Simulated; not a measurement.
## Where V_C-Si_C puts its levels in the gap of C (Fd-3m)

Aim: at which Fermi levels does V_C-Si_C in C (Fd-3m) change its charge? The model is a cell of 128 host atoms with 1 site emptied and Si put on another atom's site.

Program: an electronic-structure code. Level of theory: place-levels on PBEsol runs: charge-transition levels and formation energies with image-charge correction and potential alignment at the atomic sites; PAW set soft_1. Results are calculated unless marked as measured.

**Measured values to reproduce.**

For C, diamond (bulk crystal), “Enhanced Electron Emission Performance and Air‐Surface Stability in ScO‐Terminated Diamond for Thermionic Energy Converters” (2024, pmc:11600692) quotes earlier work: band gap (experimental band gap used as input) 5.47 eV [Literature experimental gap used as input, no source or temperature given; indirect gap …].

### Step 1. The structure

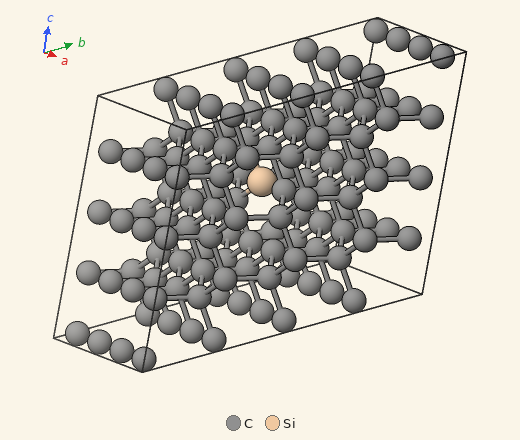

Start, viewed slightly off an axis; carbon grey, silicon light orange. Bonds to atoms that aren't drawn are left out.

The cell holds 127 atoms: 126 C and 1 Si. Its edges and angles: a = 10.052 Å, b = 10.052 Å, c = 10.052 Å, α = 60.0°, β = 60.0°, γ = 60.0°. It derives from C (space group Fd-3m). Nearest the centre at fractional (0.406, 0.531, 0.531): Si54 at 0.77 Å, C53 at 1.94 Å, C85 at 1.94 Å, C84 at 1.94 Å, C55 at 1.94 Å, C78 at 1.94 Å, C61 at 1.94 Å, C56 at 2.63 Å.

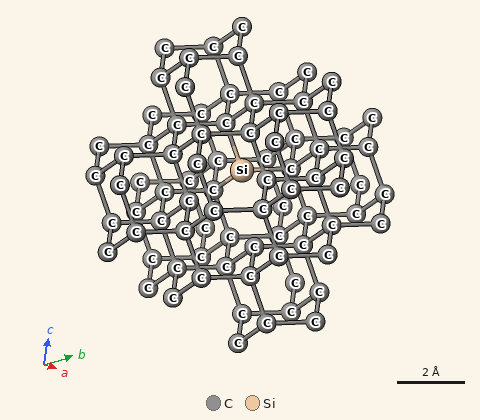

The atoms within 5 Å of the centre.

Known beforehand: the electronic dielectric constant, 5.87, and the static one, 5.87, from a response run on this crystal (DFPT, PBEsol) at that run's own cell.

The cell's shortest repeat is 10.1 Å.

### Step 2. Charge states

A transition level is the Fermi level at which two charge states cost the same, so each charge needs its own total energy, at its own relaxed structure.

Each atom starts 0.05 Å or so off its site in a random direction: a symmetric start keeps its symmetry, and would miss off-centre moves and Jahn–Teller distortions. Forces are taken at one point at (¼, ¼, ¼). The cell holds 2 electrons more than the neutral one, with a uniform background that keeps it neutral on the whole.

The sampling was tested on the host first: at the k-points planned (1x1x1 shifted 0.25 0.25 0.25) its energy lies 0.034 eV an atom from the dense-mesh value, so the final energies take a denser sampling.

One of the inputs; charge, spin and start change from state to state.

qm2.relax/input.yaml reads:

```yaml
crystal:
  lattice:
    - [0.0, 1.77688093, 1.77688093]
    - [1.77688093, 0.0, 1.77688093]
    - [1.77688093, 1.77688093, 0.0]
  atoms:
    - { symbol: C, position: [0.0, 0.0, 0.0] }
    - { symbol: C, position: [0.25, 0.25, 0.25] }
  supercell: [4, 4, 4]
  defects: [{ vacancy: 84 }, { substitution: { at: 53, symbol: Si } }]
total_charge: -2
basis:
  ecutwfc: 420
  xc_grid: 2
hamiltonian:
  xc: pbesol
  pseudopotentials: { kind: paw, paw: { folder: soft_1 }, xc_functional: pbe }
kpoints:
  mp_grid: { grid: [1, 1, 1], shift: [0.25, 0.25, 0.25] }
scf:
  occupations: { method: fixed }
  max_iter: 80
output:
  forces: true
  charged_corrections:
    epsilon: 5.87
    static_epsilon: 5.87
    defect_position: [0.40625, 0.53125, 0.53125]
relax:
  f_tol: 0.02
  max_steps: 80
  random_displacement: { amplitude: 0.05, seed: 2387 }
checkpoint:
  write: "../qm2.relax.run"
  compress: false
  write_wavefunctions: true
  write_every: 100000
```

Launch:

```sh
dft run input.yaml --threads 4 --pin off --max-ram 15073MiB --backend cpu --events-out ev --progress --plain --runs-dir out
```

Defect states can disperse in a cell of this size, so the energy is taken again at a 2×2×2 shifted mesh, on the relaxed structure.

The run of this state that the levels use, under PBEsol:

qm2.point/input.yaml reads:

```yaml
crystal:
  checkpoint: "../qm2.relax.run"
  host: checkpoint
total_charge: -2
basis:
  ecutwfc: 420
  xc_grid: 2
hamiltonian:
  xc: pbesol
  pseudopotentials: { kind: paw, paw: { folder: soft_1 }, xc_functional: pbe }
kpoints:
  mp_grid: { grid: [2, 2, 2], shift: [0.5, 0.5, 0.5] }
scf:
  occupations: { method: fermi_dirac, width: 0.01 }
  max_iter: 80
output:
  forces: true
  eigenvalues: true
  charged_corrections:
    epsilon: 5.87
    static_epsilon: 5.87
    defect_position: [0.40625, 0.53125, 0.53125]
  eigenstates: { localisation: true }
  populations: true
checkpoint:
  read: "../qm2.relax.run"
  write: "../qm2.point.run"
  compress: false
  write_wavefunctions: false
  write_every: 100000
```

Relaxations under PBEsol at one point at (¼, ¼, ¼); times on 4 threads of Arm Neoverse V2, shared host:

```
charge  moment (μB)  occupations    outcome  steps  largest displacement against the far atoms (Å)     time
    −2            0        fixed  converged      8                                            0.77  1.8 min
    −2            2        fixed  converged      9                                            0.77  5.8 min
    −1            1        fixed  converged      9                                            0.77  5.3 min
     0            0        fixed  converged     10                                            0.77  2.8 min
     0            2        fixed  converged     10                                            0.77  5.3 min
    +1            1        fixed  converged      8                                            0.77  5.1 min
```

Single points under PBEsol at a 2×2×2 shifted mesh; times on 4 threads of Arm Neoverse V2, shared host:

```
charge  moment (μB)  occupations    outcome     time
    −2            0  fermi-dirac  converged  1.9 min
    −2            2  fermi-dirac  converged  4.7 min
    −1            1  fermi-dirac  converged    5 min
     0            0  fermi-dirac  converged     92 s
     0            2  fermi-dirac  converged  4.6 min
    +1            1  fermi-dirac  converged  4.7 min
```

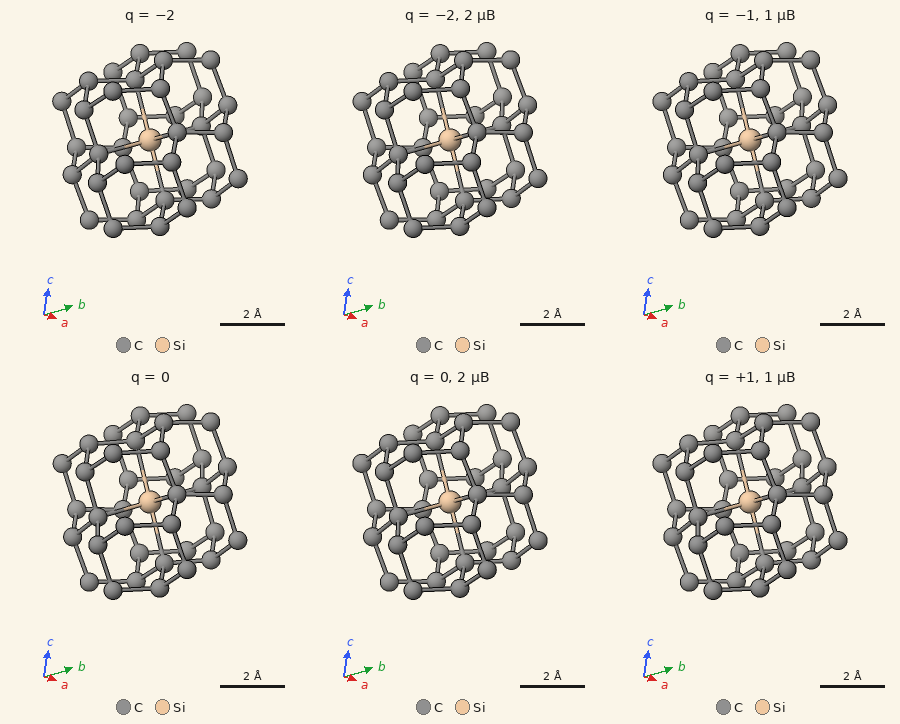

The structures near the centre after relaxation with PBEsol, by charge.

Distances (Å) from the ideal centre to the nearest atoms after relaxation with PBEsol:

```
charge  moment (μB)       1.      2.      3.      4.      5.      6.
    −2            0  Si 0.01  C 1.95  C 1.95  C 1.95  C 1.96  C 1.96
    −2            2  Si 0.01  C 1.95  C 1.95  C 1.97  C 1.98  C 1.98
    −1            1  Si 0.00  C 1.95  C 1.96  C 1.97  C 1.98  C 1.98
     0            0  Si 0.01  C 1.95  C 1.95  C 1.99  C 1.99  C 2.00
     0            2  Si 0.01  C 1.98  C 1.98  C 1.98  C 1.98  C 1.99
    +1            1  Si 0.00  C 1.98  C 1.98  C 2.00  C 2.00  C 2.00
```

### Step 3. Levels against the band edges, PBEsol

A charged cell interacts with its images and the background, and its potential has another zero than the host's. place-levels removes the first by a point-charge model, screened by the static dielectric constant since the ions have relaxed around the charge, and the second by comparing potentials at atoms far from the defect.

The host is a run of the defect-free crystal in the same cutoffs, grids and k-points, so that basis and sampling errors cancel in part in the differences. The host is run in a cell of 2 atoms on a matching mesh. Its band edges are searched through the zone by a band path, so the gap is smaller than, or equal to, that on the mesh. Chemical potentials are energies per atom of C (diamond) and Si (diamond), run with the same functional and cutoff. Carbon is taken as diamond, which semilocal functionals can put about 0.1 eV an atom over graphite.

levels.point.yaml reads:

```yaml
host:
  run: host.point.run
states: [qm2.point.run, qm2_M2.point.run, qm1_M1.point.run, q0.point.run, q0_M2.point.run, qp1_M1.point.run]
geometry_from:
  qm2.point.run: qm2.relax.run
  qm2_M2.point.run: qm2_M2.relax.run
  qm1_M1.point.run: qm1_M1.relax.run
  q0.point.run: q0.relax.run
  q0_M2.point.run: q0_M2.relax.run
  qp1_M1.point.run: qp1_M1.relax.run
  host.point.run: host.relax.run
chemical_potentials:
  C:
    energy: -246.668769
    dataset: "<sha256 of the dataset>"
  Si:
    energy: -621.49341
    dataset: <sha256 of the dataset>
epsilon: 5.87
static_epsilon: 5.87
vertical:
  - { from: qm2.point.run, to: qm2.point_neutral.run }
  - { from: qm2_M2.point.run, to: qm2_M2.point_neutral.run }
  - { from: qm1_M1.point.run, to: qm1_M1.point_neutral.run }
  - { from: qp1_M1.point.run, to: qp1_M1.point_neutral.run }
```

Launch:

```sh
dft place-levels levels.point.yaml -- --threads 4 --pin off --max-ram 15073MiB
```

Numbers of over 12 decimals in the logs are rounded to 6 here.

Output:

```text
[... repeated set-up lines and file paths are left out, and long positions are rounded to six places ...]
(+1/0) 0.048 eV above the valence edge, 3.971 eV under the conduction edge
(0/-1) 0.968 eV above the valence edge, 3.051 eV under the conduction edge
(-1/-2) 2.084 eV above the valence edge, 1.936 eV under the conduction edge
formation energy of charge +1: +5.616 eV with the Fermi level at the valence edge
formation energy of charge 0: +5.664 eV with the Fermi level at the valence edge
formation energy of charge -1: +6.633 eV with the Fermi level at the valence edge
formation energy of charge -2: +8.717 eV with the Fermi level at the valence edge
vertical -2 to 0: no energy, since no alignment is typed
  the change from vertical[0].from (qm2.point.run) to vertical[0].to (qm2.point_neutral.run): by its potential at epsilon 5.87 it stands at 0.406 0.531 0.531, with an rms radius of about 2.6 Å (1.5 1.5 1.5 Å across the planes of the cell's vectors); [...]
vertical -2 to 0: no energy, since no alignment is typed
  the change from vertical[1].from (qm2_M2.point.run) to vertical[1].to (qm2_M2.point_neutral.run): by its potential at epsilon 5.87 it stands at 0.406 0.532 0.531, with an rms radius of about 4.0 Å (2.3 2.3 2.3 Å across the planes of the cell's vectors); [...]
vertical -1 to 0: no energy, since no alignment is typed
  the change from vertical[2].from (qm1_M1.point.run) to vertical[2].to (qm1_M1.point_neutral.run): by its potential at epsilon 5.87 it stands at 0.406 0.531 0.532, with an rms radius of about 2.8 Å (1.6 1.6 1.6 Å across the planes of the cell's vectors); [...]
vertical +1 to 0: no energy, since no alignment is typed
  the change from vertical[3].from (qp1_M1.point.run) to vertical[3].to (qp1_M1.point_neutral.run): by its potential at epsilon 5.87 it stands at 0.406 0.532 0.532, with an rms radius of about 2.9 Å (1.7 1.6 1.6 Å across the planes of the cell's vectors); [...]
  edges by pbesol, gap 4.020 eV; the host is sampled to repeats of 20.10 Å
  the defect's cells are sampled to repeats of 20.10 Å, like sampling
  charge +1: -31709.6761 eV with its correction of +0.239 eV, at epsilon 5.87, aligned at sites: -0.1569 eV, mean over 42 atomic sites at or beyond 5.03 Å from the defect at [0.4063, 0.5313, 0.5313], with +0.000000 for the charge's moments and without [...]
  charge 0: +0.000 eV for its dipole among its images, +0.000 omitted
  charge -1: -31681.5916 eV with its correction of +0.410 eV, at epsilon 5.87, aligned at sites: -0.0140 eV, mean over 42 atomic sites at or beyond 5.03 Å from the defect at [0.4063, 0.5313, 0.5313], with +0.000000 for the charge's moments and without [...]
  charge -2: -31665.9738 eV with its correction of +1.516 eV, at epsilon 5.87, aligned at sites: +0.0333 eV, mean over 42 atomic sites at or beyond 5.03 Å from the defect at [0.4063, 0.5313, 0.5313], with +0.000000 for the charge's moments and without [...]
  charge 0: states[4] (q0_M2.point.run) stands 0.000 eV higher, with a moment of 2.00 μB against 0.00
  charge -2: states[1] (qm2_M2.point.run) stands 3.130 eV higher, with a moment of 2.00 μB against 0.00
  states[1] (qm2_M2.point.run): levels filled in part (TS 0.005 eV): its energy is of no whole electron's
  of states[5] (qp1_M1.point.run): it parts from the run at its places by a charge that spreads by about 1.7 Å along one vector (1.4 Å or more is wide), by its potential at epsilon 5.87, taken for that of held ions (one typed too small widens it), where the [...]
  of states[2] (qm1_M1.point.run): how wide its charge is, is not read beside other atoms or cores, and a band state would take no correction. [...]
  of states[0] (qm2.point.run): it parts from the run at its places by a charge that spreads by about 1.5 Å along one vector (1.4 Å or more is wide), by its potential at epsilon 5.87, taken for that of held ions (one typed too small widens it), where the cell [...]
  of states[4] (q0_M2.point.run): its moments are held at its close (magnetization.spin_locking), by a field of 0.075 eV a Bohr magneton, and its energy and levels are of the state that this holds: a run that lets them go can end lower
  of states[1] (qm2_M2.point.run): it parts from the run at its places by a charge that spreads by about 2.3 Å along one vector (1.4 Å or more is wide), by its potential at epsilon 5.87, taken for that of held ions (one typed too small widens it), where the [...]
  of vertical[0].from (qm2.point.run): it parts from the run at its places by a charge that spreads by about 1.5 Å along one vector (1.4 Å or more is wide), by its potential at epsilon 5.87, taken for that of held ions (one typed too small widens it), where [...]
  vertical[0].to (qm2.point_neutral.run): levels filled in part (TS 0.006 eV): its energy is of no whole electron's
  vertical[1].from (qm2_M2.point.run): levels filled in part (TS 0.005 eV): its energy is of no whole electron's
  of vertical[1].from (qm2_M2.point.run): its moments are held at its close (magnetization.spin_locking), by a field of 1.756 eV a Bohr magneton, and its energy and levels are of the state that this holds: a run that lets them go can end lower; [...]
  of vertical[2].from (qm1_M1.point.run): its moments are held at its close (magnetization.spin_locking), by a field of 0.011 eV a Bohr magneton, and its energy and levels are of the state that this holds: a run that lets them go can end lower; [...]
  of vertical[3].from (qp1_M1.point.run): it parts from the run at its places by a charge that spreads by about 1.7 Å along one vector (1.4 Å or more is wide), by its potential at epsilon 5.87, taken for that of held ions (one typed too small widens it), [...]
  vertical[3].to (qp1_M1.point_neutral.run): levels filled in part (TS 0.001 eV): its energy is of no whole electron's
```

Wall time 0.87 s (4 threads of Arm Neoverse V2, shared host).

(Part 1 of 2 ends here.)

[Logs are printed without paths, hosts, clocks, repeated set-up lines and the standing remarks that a program may print on its own settings, such as how far it seeks lower states.]

[Hosts, paths, dates, database ids (printed as entryN), source tags and the programs' standing remarks are cut or masked in the printed files.]

[Where a table of states has a column of steps, it counts the stored structures, which are thinned; the runs took as many ionic steps or more.]

[A defect's name tells the site on which it was built; relaxed atoms can leave that site.]

[For some hosts the program warned that the k-mesh of the response run may be too coarse for force constants and the static dielectric constant; such warnings are not shown here.]
